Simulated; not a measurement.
# CH3NO2Si: a spread of methods and bases, part 2 of 2

Gaussian basis; the settings change from run to run.

### Step 7. revPBE/pcseg-2

Set apart from the defaults: D4 dispersion, relativity set to scalar.

Input file in.yaml:

```yaml
crystal:
  periodic: [false, false, false]
  atoms:
    - {symbol: O, position_ang: [-0.371034, 2.020019, 0.302287]}
    - {symbol: C, position_ang: [-0.150546, 0.742172, 0.078121]}
    - {symbol: N, position_ang: [-0.602036, -0.004451, -0.872915]}
    - {symbol: Si, position_ang: [0.336302, -1.229099, -0.060303]}
    - {symbol: O, position_ang: [0.662709, 0.125928, 0.968991]}
    - {symbol: H, position_ang: [-0.959210, 2.328255, -0.399631]}
    - {symbol: H, position_ang: [1.558582, -1.732087, -0.723083]}
    - {symbol: H, position_ang: [-0.382667, -2.307939, 0.650633]}
basis:
  gaussian: {orbitals: pcseg-2}
hamiltonian: {xc: {name: revPBE}, dispersion: d4, pseudopotentials: {relativity: scalar}}
output: {forces: true}
```

The run is started by

```
$ dft run in.yaml --threads 2 --pin off --events-out ev --progress --plain --max-ram 4352MiB
```

The log of the run (excerpt; [...] marks lines left out):

```text
Functional definition: revPBE
  name "revPBE"
  cite "Zhang & Yang, Phys. Rev. Lett. 80, 890 (1998) doi:10.1103/PhysRevLett.80.890"
  cite "Perdew, Burke & Ernzerhof, Phys. Rev. Lett. 77, 3865 (1996) doi:10.1103/PhysRevLett.77.3865"
[...]
1034 factors; their error is unknown
[...]
mean field -14566.46064688 eV, -535.3075552711 hartree, gradient 2.3e-5 eV, S^2 0.000000; 0 other end points of the search recorded, 0 dependent functions left out
[...]
reference -14566.46070506 eV, -535.3075574091 hartree; 23, 23 occupied and 173, 173 virtual orbitals, 1034 factors
Total energy: -14567.01398247 eV, -535.3278899791 hartree
Relativity: scalar
Atom 0 at    -0.371034     2.020019     0.302287 Å, force     0.101716     0.878517     0.512051 eV/Å
Atom 1 at    -0.150546     0.742172     0.078121 Å, force    -0.039341     0.014463    -0.049608 eV/Å
Atom 2 at    -0.602036    -0.004451    -0.872915 Å, force    -0.659249    -0.353828    -1.079889 eV/Å
Atom 3 at     0.336302    -1.229099    -0.060303 Å, force     0.037817    -0.503908    -0.157823 eV/Å
Atom 4 at     0.662709     0.125928     0.968991 Å, force     0.753778     0.012060     1.070282 eV/Å
Atom 5 at    -0.959210     2.328255    -0.399631 Å, force    -0.258802     0.129248    -0.311542 eV/Å
Atom 6 at     1.558582    -1.732087    -0.723083 Å, force     0.131414    -0.058789    -0.062058 eV/Å
Atom 7 at    -0.382667    -2.307939     0.650633 Å, force    -0.067333    -0.117763     0.078588 eV/Å
Dipole moment:    -0.018653    -0.097085    -0.067042 e Å
```

Wall time 1.7 s (2 threads of INTEL XEON PLATINUM 8581C at 2.30GHz, shared host).

Largest force 1.314 eV/Å, dipole 0.57 D.

### Step 8. CAM-B3LYP/ANO-RCC-VTZP

This run has finite nuclei, D3(BJ) dispersion, relativity set to none.

Changes to in.yaml since step 7:

```diff
@@ -12,4 +12,4 @@
 basis:
-  gaussian: {orbitals: pcseg-2}
-hamiltonian: {xc: {name: revPBE}, dispersion: d4, pseudopotentials: {relativity: scalar}}
+  gaussian: {orbitals: ANO-RCC-VTZP, nuclear_model: gaussian}
+hamiltonian: {xc: {name: CAM-B3LYP}, dispersion: d3bj, pseudopotentials: {relativity: none}}
 output: {forces: true}
```

Same command.

The log of the run (excerpt; [...] marks lines left out):

```text
Functional definition: CAM-B3LYP
  name "CAM-B3LYP"
  cite "Yanai, Tew & Handy, Chem. Phys. Lett. 393, 51 (2004) doi:10.1016/j.cplett.2004.06.011"
  cite "Iikura, Tsuneda, Yanai & Hirao, J. Chem. Phys. 115, 3540 (2001) doi:10.1063/1.1383587"
  cite "Becke, Phys. Rev. A 38, 3098 (1988) doi:10.1103/PhysRevA.38.3098"
  cite "Lee, Yang & Parr, Phys. Rev. B 37, 785 (1988) doi:10.1103/PhysRevB.37.785"
  cite "Vosko, Wilk & Nusair, Can. J. Phys. 58, 1200 (1980) doi:10.1139/p80-159"
[...]
  # Exact exchange under (alpha + beta erf(omega r))/r, Becke's under what is left of 1/r.
[...]
1393 factors; their error is unknown
383 factors; integrals over basis functions are off by at most 2.5e-5 eV
[...]
mean field -14545.26408244 eV, -534.5285958957 hartree, gradient 3.2e-5 eV, S^2 0.000000; 0 other end points of the search recorded, 0 dependent functions left out
[...]
reference -14545.26422340 eV, -534.5286010756 hartree; 23, 23 occupied and 173, 173 virtual orbitals, 1393 factors
WARN: the results are in doubt because the basis set is contracted for relativity, which is off
Total energy: -14545.38424659 eV, -534.5330118465 hartree
Atom 0 at    -0.371034     2.020019     0.302287 Å, force    -0.067051     0.013851    -0.088942 eV/Å
Atom 1 at    -0.150546     0.742172     0.078121 Å, force    -0.133325     0.074248    -0.157370 eV/Å
Atom 2 at    -0.602036    -0.004451    -0.872915 Å, force     0.223944     0.145398     0.377494 eV/Å
Atom 3 at     0.336302    -1.229099    -0.060303 Å, force     0.103895    -0.427171    -0.032275 eV/Å
Atom 4 at     0.662709     0.125928     0.968991 Å, force    -0.085598    -0.032180    -0.134389 eV/Å
Atom 5 at    -0.959210     2.328255    -0.399631 Å, force     0.016371     0.053057     0.045360 eV/Å
Atom 6 at     1.558582    -1.732087    -0.723083 Å, force    -0.120588     0.059275     0.059787 eV/Å
Atom 7 at    -0.382667    -2.307939     0.650633 Å, force     0.062352     0.113522    -0.069665 eV/Å
Dipole moment:    -0.026833    -0.139093    -0.096213 e Å
In doubt: the basis set is contracted for relativity, which is off
```

Wall time 9.5 s (2 threads of INTEL XEON PLATINUM 8581C at 2.30GHz, shared host); peak memory 0.76 GiB.

Largest force 0.462 eV/Å, dipole 0.82 D. The log holds a warning on this run.

### Step 9. RPBE/cc-pVTZ

This run has density fitting with cc-pVTZ-jkfit, high accuracy.

Changes to in.yaml since step 8:

```diff
@@ -12,4 +12,4 @@
 basis:
-  gaussian: {orbitals: ANO-RCC-VTZP, nuclear_model: gaussian}
-hamiltonian: {xc: {name: CAM-B3LYP}, dispersion: d3bj, pseudopotentials: {relativity: none}}
-output: {forces: true}
+  gaussian: {orbitals: cc-pVTZ, fitting: {mean_field: cc-pVTZ-jkfit}}
+hamiltonian: {xc: {name: RPBE}}
+accuracy: high
```

Launched as before.

The log of the run:

```text
Functional definition: RPBE
  name "RPBE"
  cite "Hammer, Hansen & Nørskov, Phys. Rev. B 59, 7413 (1999) doi:10.1103/PhysRevB.59.7413"
  cite "Perdew, Burke & Ernzerhof, Phys. Rev. Lett. 77, 3865 (1996) doi:10.1103/PhysRevLett.77.3865"
  parameter kappa = 0.804
  parameter beta = 0.06672455060314922
  exchange = rpbe_x(kappa = kappa, mu = beta*pi^2/3)
  correlation = pbe_c(beta = beta)
527 factors; integrals over basis functions are off by at most 7.3e-1 eV
mean field evaluation 1: about -14539.5056 eV, gradient 7.7e1 eV
mean field evaluation 2: about -14503.7550 eV, gradient 1.4e2 eV
mean field evaluation 4: about -14548.8178 eV, gradient 2.3e1 eV
mean field evaluation 8: about -14549.7227 eV, gradient 2.2e-1 eV
mean field evaluation 16: about -14549.7217 eV, gradient 5.0e-5 eV
mean field -14549.72166971 eV, -534.6924092063 hartree, gradient 4.7e-9 eV, S^2 0.000000; 0 other end points of the search recorded, 0 dependent functions left out
reference -14549.72167327 eV, -534.6924093371 hartree; 23, 23 occupied and 173, 173 virtual orbitals, 527 factors
Total energy: -14549.72167327 eV, -534.6924093371 hartree
```

Run time: 2.1 s. Hardware: 2 threads of INTEL XEON PLATINUM 8581C at 2.30GHz, shared host.

### Step 10. wB97X/6-31G

This run has finite nuclei, high accuracy, the search for lower states set to full.

Changes to in.yaml since step 9:

```diff
@@ -12,4 +12,6 @@
 basis:
-  gaussian: {orbitals: cc-pVTZ, fitting: {mean_field: cc-pVTZ-jkfit}}
-hamiltonian: {xc: {name: RPBE}}
+  gaussian: {orbitals: 6-31G, nuclear_model: gaussian}
+hamiltonian: {xc: {name: wB97X}}
 accuracy: high
+scf: {lower_state_search: full}
+output: {forces: true}
```

Launched as before.

The log of the run (excerpt; [...] marks lines left out):

```text
Functional definition: wB97X
  name "wB97X"
  cite "Chai & Head-Gordon, J. Chem. Phys. 128, 084106 (2008) doi:10.1063/1.2834918"
  cite "Becke, J. Chem. Phys. 107, 8554 (1997) doi:10.1063/1.475007"
[...]
  # The coefficients of nought are those of the uniform gas.
[...]
      + exact_x_lr(omega)
[...]
      + integral(e_c_pw_opposite_spin*poly(b97_u_opposite, 1, cos1, cos2, cos3, cos4))
1383 factors; integrals over basis functions are off by at most 3.6e-9 eV
330 factors; integrals over basis functions are off by at most 1.3e-9 eV
[...]
mean field -14540.26950001 eV, -534.3450483766 hartree, gradient 1.9e-8 eV, S^2 0.000000; 0 other end points of the search recorded, 0 dependent functions left out
[...]
reference -14540.26949732 eV, -534.3450482779 hartree; 23, 23 occupied and 32, 32 virtual orbitals, 1383 factors
Total energy: -14540.26949732 eV, -534.3450482779 hartree
Atom 0 at    -0.371034     2.020019     0.302287 Å, force    -0.242495     0.725818    -0.038381 eV/Å
Atom 1 at    -0.150546     0.742172     0.078121 Å, force    -0.479505     2.030545     0.173586 eV/Å
Atom 2 at    -0.602036    -0.004451    -0.872915 Å, force    -1.282457     0.959356    -1.410064 eV/Å
Atom 3 at     0.336302    -1.229099    -0.060303 Å, force     1.137118    -5.175000    -0.562578 eV/Å
Atom 4 at     0.662709     0.125928     0.968991 Å, force     1.150710     1.016814     2.052376 eV/Å
Atom 5 at    -0.959210     2.328255    -0.399631 Å, force    -0.320343     0.616841    -0.194083 eV/Å
Atom 6 at     1.558582    -1.732087    -0.723083 Å, force     0.168776    -0.042596    -0.116782 eV/Å
Atom 7 at    -0.382667    -2.307939     0.650633 Å, force    -0.131804    -0.131778     0.095926 eV/Å
Dipole moment:    -0.048293    -0.305823    -0.196428 e Å
```

Wall time 7 s (2 threads of INTEL XEON PLATINUM 8581C at 2.30GHz, shared host).

Largest force 5.328 eV/Å, dipole 1.76 D.

### Step 11. All runs side by side

```
                 level  charge  multiplicity  geometry  functions  energy (eV)   time
          B3LYP/6-31G*       0             1   relaxed         85   -14547.476    1 s
  wB97X-V/x2c-TZVPPall       0             1   relaxed        208   -14568.410    6 s
         B97M-V/6-31G*       0             1   relaxed         85   -14543.707  1.2 s
      RPBE/aug-pcseg-2       0             3    shaken        303   -14544.691   45 s
    r2SCAN0/def2-TZVPP       0             1   relaxed        208   -14546.031   16 s
        revPBE/pcseg-2       0             1   relaxed        196   -14567.014  1.7 s
CAM-B3LYP/ANO-RCC-VTZP       0             1   relaxed        196   -14545.384  9.5 s
          RPBE/cc-pVTZ       0             1   relaxed        196   -14549.722  2.1 s
           wB97X/6-31G       0             1   relaxed         55   -14540.269    7 s
```

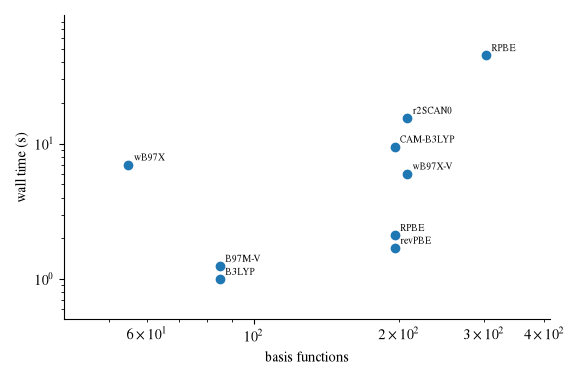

Wall time against the number of basis functions (shared host).

### Step 12. Results

The summary covers parts 1 to 2.

| quantity | value |
| --- | --- |
| runs | 9 |
| quickest | B3LYP/6-31G*, 1 s |
| slowest | RPBE/aug-pcseg-2, 45 s |
| spread of total energies, same state and geometry | 28.1 eV |
| dipole, same state and geometry | 0.57 to 1.76 D |

Run time spans a factor of 45, from B3LYP/6-31G* to RPBE/aug-pcseg-2. The jobs differ in tasks and options as well as level. The totals spread over 28 eV; they can't be compared across methods or bases. Some of these runs are scalar-relativistic and others not, which shifts the totals of all-electron atoms past neon by eV; core potentials, where a basis has them, take the core out of the total altogether. At the PBE0-D4/def2-TZVP geometry and in the same state, runs without warnings or point charges leave forces up to 5.33 eV/Å (wB97X/6-31G). At that geometry and state the dipole changes by 207 % between the lowest and highest value.

Hardware used for the timed runs behind this: 2 threads of Intel Xeon Platinum 8581C. The machines were shared with other jobs. The program was a development build.
